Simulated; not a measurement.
# Electron bands of CdS under strain

Hawleyite (CdS) (space group F4̄3m, No. 216), a = 5.833 Å. Computed with LDA (a plane-wave cutoff of 420 eV and 8 × 8 × 8 k-points). Changes of the cell edges count from the unstrained cell. Each panel has its zero at its own valence-band top.

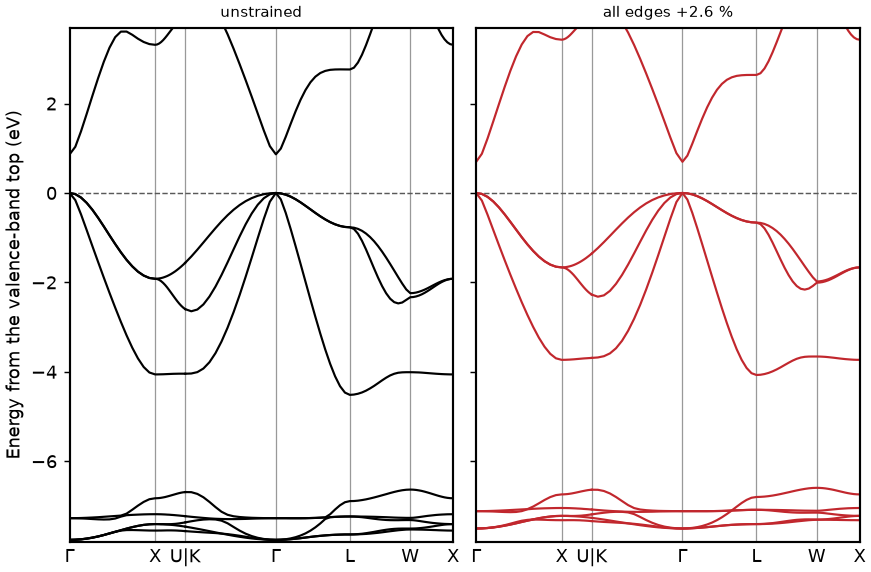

| cell | gap on the path (eV) | smallest vertical gap (eV) | valence top | conduction bottom |
| --- | --- | --- | --- | --- |
| unstrained | 0.86 | 0.86 | Γ | Γ |
| all edges +2.6 % | 0.70 | 0.70 | Γ | Γ |

The gap on this path is largest in the unstrained cell, 0.86 eV, and smallest at all edges +2.6 %, 0.70 eV. Gaps from LDA tend to fall short of measured ones, often by a third or more. The run leaves out spin–orbit coupling, which splits some of these bands by up to a few tenths of an eV.

What the underlying runs cost (SCF, bands and DOS, LDA, CdS, 2 atoms, k-mesh 8×8×8, cutoff 420 eV, dense mesh 14×14×14): 2 runs, 4.2 to 4.8 s each, on 4 threads of Arm Neoverse V2, shared host.
